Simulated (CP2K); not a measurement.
# AsH3 (arsine) at PBE/cc-pVTZ

Aim: the vertical ionisation energy of AsH3 (arsine) at PBE/cc-pVTZ, from 2 runs. 

The calculation is run with CP2K 2026.2.

4 further runs of the same task are left out: 4 that didn't finish.

**What was measured.**

NIST CCCBDB quotes, for the gas: dipole moment 0.2 D.

How close the calculation comes is told below.

### 1 The molecule

AsH3 has 4 atoms, charge 0, and is taken as a singlet. As SMILES, `[AsH3]`. The shape is that of a PBE0-D4/def2-TZVP optimisation.

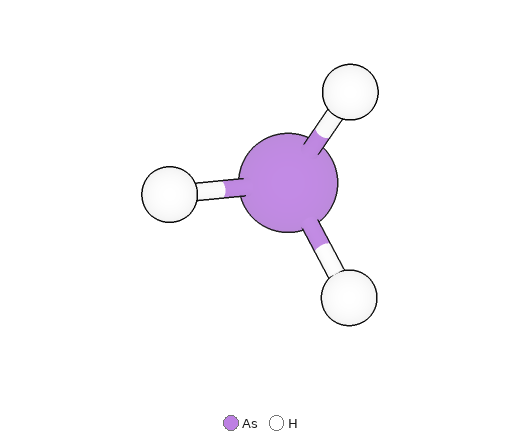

Viewed from a chosen angle; arsenic purple, hydrogen white.

### 2 The energy at PBE/cc-pVTZ

gas.inp

```
&FORCE_EVAL
 METHOD QS
 &DFT
  BASIS_SET_FILE_NAME ./cc_pvtz.basis
  POTENTIAL_FILE_NAME POTENTIAL
  CHARGE 0
  MULTIPLICITY 1
  &QS
   METHOD GAPW
   EPS_DEFAULT 1.0E-10
  &END QS
  &MGRID
   CUTOFF 280
   REL_CUTOFF 50
   NGRIDS 4
  &END MGRID
  &POISSON
   PERIODIC NONE
   POISSON_SOLVER MULTIPOLE
  &END POISSON
  &SCF
   SCF_GUESS ATOMIC
   EPS_SCF 1.0E-06
   MAX_SCF 40
   &OT ON
    MINIMIZER CG
    PRECONDITIONER FULL_ALL
   &END OT
   &OUTER_SCF
    EPS_SCF 1.0E-06
    MAX_SCF 8
   &END OUTER_SCF
  &END SCF
  &XC
   &XC_FUNCTIONAL
    &GGA_X_PBE
    &END GGA_X_PBE
    &GGA_C_PBE
    &END GGA_C_PBE
   &END XC_FUNCTIONAL
  &END XC
  &PRINT
   &MOMENTS
    PERIODIC F
    REFERENCE COM
    MAX_MOMENT 1
   &END MOMENTS
   &MO_CUBES
    NLUMO 3
    NHOMO -1
    WRITE_CUBE F
   &END MO_CUBES
   &LOWDIN ON
   &END LOWDIN
   &HIRSHFELD OFF
   &END HIRSHFELD
   &MO_MOLDEN ON
    NDIGITS 8
    NLUMO 3
   &END MO_MOLDEN
  &END PRINT
 &END DFT
 &SUBSYS
  &CELL
   ABC [angstrom] 9 8.3 8.8
   PERIODIC NONE
  &END CELL
  &COORD
   SCALED T
   As   0.48347222   0.56327711   0.44449432
   H    0.54632778   0.58046988   0.60419886
   H    0.38878333   0.41953012   0.49075568
   H    0.61121667   0.45483133   0.39580114
  &END COORD
  &KIND As
   BASIS_SET cc-pVTZ
   POTENTIAL ALL
   LEBEDEV_GRID 194
   RADIAL_GRID 100
  &END KIND
  &KIND H
   BASIS_SET cc-pVTZ
   POTENTIAL ALL
   LEBEDEV_GRID 194
   RADIAL_GRID 100
  &END KIND
 &END SUBSYS
&END FORCE_EVAL

&GLOBAL
 PROJECT gas
 RUN_TYPE ENERGY
 PRINT_LEVEL MEDIUM
&END GLOBAL
```

Command:

```
$ OMP_NUM_THREADS=1 cp2k.psmp gas.inp > gas.out
```

Standard output:

```text
CP2K| version string:                                       CP2K version 2026.2
[...]
 GLOBAL| Method name                                                        CP2K
[...]
 GLOBAL| Run type                                                         ENERGY
[...]
 DFT| Spin restricted Kohn-Sham (RKS) calculation                            RKS
 DFT| Multiplicity                                                             1
[...]
 DFT| Charge                                                                   0
[...]
 FUNCTIONAL| GGA_X_PBE:
[...]
 FUNCTIONAL| GGA_C_PBE:
[...]
 QS| Method:                                                                GAPW
[...]
 QS| Density cutoff [a.u.]:                                                140.0
[...]
 QS| Relative density cutoff [a.u.]:                                        25.0
[...]
                             - Atoms:                                          4
[...]
                             - Spherical basis functions:                     85
[...]
 Number of electrons:                                                         36
[...]
     1 OT CG       0.15E+00    0.9     0.91122939     -2098.0561890210 -2.10E+03
[...]
    17 OT CG       0.10E+00    1.0     0.00000034     -2237.3587289869 -2.09E-08
  *** SCF run converged in    17 steps ***
[...]
  Overlap energy of the core charge distribution:               0.00000844085982
  Self energy of the core charge distribution:               -595.00301464921063
  Core Hamiltonian energy:                                  -1811.40231430697895
  Hartree energy:                                             123.10071232750171
  Exchange-correlation energy:                                -16.37569170504021
[...]
 WARNING : did not converge in ot_eigensolver
 number of iterations          299  exceeded maximum
 current gradient / target gradient   3.8941272767673349E-005  /    1.0000000000000001E-005
[...]
                     Mulliken Population Analysis
 #  Atom  Element  Kind  Atomic population                           Net charge
       1     As       1         32.979851                              0.020149
       2     H        2          1.007108                             -0.007108
       3     H        2          1.006148                             -0.006148
       4     H        2          1.006893                             -0.006893
 # Total charge                             36.000000                 -0.000000
[...]
  Dipole moment [Debye]
    X=  0.1260213E+00 Y= -0.2995937E+00 Z=  0.2080245E+00  Total=      0.3858911
[...]
 WARNING : did not converge in ot_eigensolver
 number of iterations          299  exceeded maximum
 current gradient / target gradient   3.8941124333806365E-005  /    1.0000000000000001E-005
[...]
 HOMO - LUMO gap [eV] :    6.447621
 ENERGY| Total FORCE_EVAL ( QS ) energy [hartree]          -2237.358728986860569
[...]
```

Wall time 83 s (1 thread of Arm Neoverse V1, shared host); peak memory 0.44 GiB.

### 3 The doublet cation

molecule.xyz

```xyz
4

As    -0.215800     0.487600    -0.346000
H      0.349900     0.630300     1.059400
H     -1.068000    -0.705500     0.061100
H      0.933900    -0.412500    -0.774500
```

gas.inp: that of step 2 with these lines changed.

```diff
@@ -1,3 +1,3 @@
 &FORCE_EVAL
- METHOD QS
+ METHOD Quickstep
  &DFT
@@ -5,4 +5,5 @@
   POTENTIAL_FILE_NAME POTENTIAL
-  CHARGE 0
-  MULTIPLICITY 1
+  CHARGE 1
+  MULTIPLICITY 2
+  UKS T
   &QS
@@ -23,5 +24,5 @@
    EPS_SCF 1.0E-06
-   MAX_SCF 40
+   MAX_SCF 50
    &OT ON
-    MINIMIZER CG
+    MINIMIZER DIIS
     PRECONDITIONER FULL_ALL
@@ -30,3 +31,3 @@
     EPS_SCF 1.0E-06
-    MAX_SCF 8
+    MAX_SCF 5
    &END OUTER_SCF
@@ -41,2 +42,3 @@
   &END XC
+  # extra output
   &PRINT
@@ -48,3 +50,3 @@
    &MO_CUBES
-    NLUMO 3
+    NLUMO 1
     NHOMO -1
@@ -58,3 +60,3 @@
     NDIGITS 8
-    NLUMO 3
+    NLUMO 1
    &END MO_MOLDEN
@@ -63,2 +65,3 @@
  &SUBSYS
+  # vacuum box
   &CELL
@@ -67,9 +70,8 @@
   &END CELL
-  &COORD
-   SCALED T
-   As   0.48347222   0.56327711   0.44449432
-   H    0.54632778   0.58046988   0.60419886
-   H    0.38878333   0.41953012   0.49075568
-   H    0.61121667   0.45483133   0.39580114
-  &END COORD
+  &TOPOLOGY
+   COORD_FILE_NAME molecule.xyz
+   COORD_FILE_FORMAT XYZ
+   &CENTER_COORDINATES
+   &END CENTER_COORDINATES
+  &END TOPOLOGY
   &KIND As
```

Command:

```
$ OMP_NUM_THREADS=1 cp2k.psmp gas.inp > gas.out
```

Standard output, shortened:

```text
CP2K| version string:                                       CP2K version 2026.2
[...]
 GLOBAL| Method name                                                        CP2K
[...]
 GLOBAL| Run type                                                         ENERGY
[...]
 DFT| Spin unrestricted (spin-polarized) Kohn-Sham calculation               UKS
 DFT| Multiplicity                                                             2
[...]
 DFT| Charge                                                                   1
[...]
 FUNCTIONAL| GGA_X_PBE:
[...]
 FUNCTIONAL| GGA_C_PBE:
[...]
 QS| Method:                                                                GAPW
[...]
 QS| Density cutoff [a.u.]:                                                140.0
[...]
 QS| Relative density cutoff [a.u.]:                                        25.0
[...]
                             - Atoms:                                          4
[...]
                             - Spherical basis functions:                     85
[...]
 Number of electrons:                                                         18
[...]
     1 OT DIIS     0.15E+00    1.7     0.50489985     -2064.7974832438 -2.06E+03
[...]
    14 OT DIIS     0.15E+00    1.8     0.00000049     -2236.9771595078 -2.47E-09
  *** SCF run converged in    14 steps ***
[...]
  Overlap energy of the core charge distribution:               0.00000844085971
  Self energy of the core charge distribution:               -595.00301464921063
  Core Hamiltonian energy:                                  -1811.64514134082492
  Hartree energy:                                             123.42905397760987
  Exchange-correlation energy:                                -16.08508102209263
[...]
 WARNING : did not converge in ot_eigensolver
 number of iterations          299  exceeded maximum
 current gradient / target gradient   3.6768920512263755E-005  /    1.0000000000000001E-005
[...]
                     Mulliken Population Analysis
 #  Atom  Element  Kind  Atomic population (alpha,beta) Net charge  Spin moment
       1     As       1        16.620375    15.799534     0.580091     0.820841
[...]
  Dipole moment [Debye]
    X=  0.2424727E+00 Y= -0.5586571E+00 Z=  0.3954339E+00  Total=      0.7261258
[...]
 HOMO - LUMO gap [eV] :    2.334623
 ENERGY| Total FORCE_EVAL ( QS ) energy [hartree]          -2236.977159507788201
[...]
```

It took 2 min on 1 thread of Arm Neoverse V1, shared host; peak memory 0.53 GiB.

### 4 What came out

Level: PBE/cc-pVTZ.

```
                                          quantity           value
                        singlet AsH3: total energy  -2237.35873 Eh
                       singlet AsH3: dipole moment          0.39 D
                         singlet AsH3: HOMO energy        -6.69 eV
                         singlet AsH3: LUMO energy        -0.24 eV
                       singlet AsH3: HOMO–LUMO gap         6.45 eV
                      doublet cation: total energy  -2236.97716 Eh
doublet cation: HOMO energy (highest over α and β)       -15.67 eV
 doublet cation: LUMO energy (lowest over α and β)       -14.07 eV
                              doublet cation: ⟨S²⟩           0.752
vertical ionisation energy (to the doublet cation)       10.383 eV
```

**Reading.** The vertical ionisation energy comes to 10.38 eV (239 kcal/mol). The negative HOMO energy of the first species, 6.69 eV, lies 3.69 eV below that difference. At PBE/cc-pVTZ: The measured dipole moment is 0.20 D (NIST CCCBDB); the computed value is 0.19 D (93 %) too high.
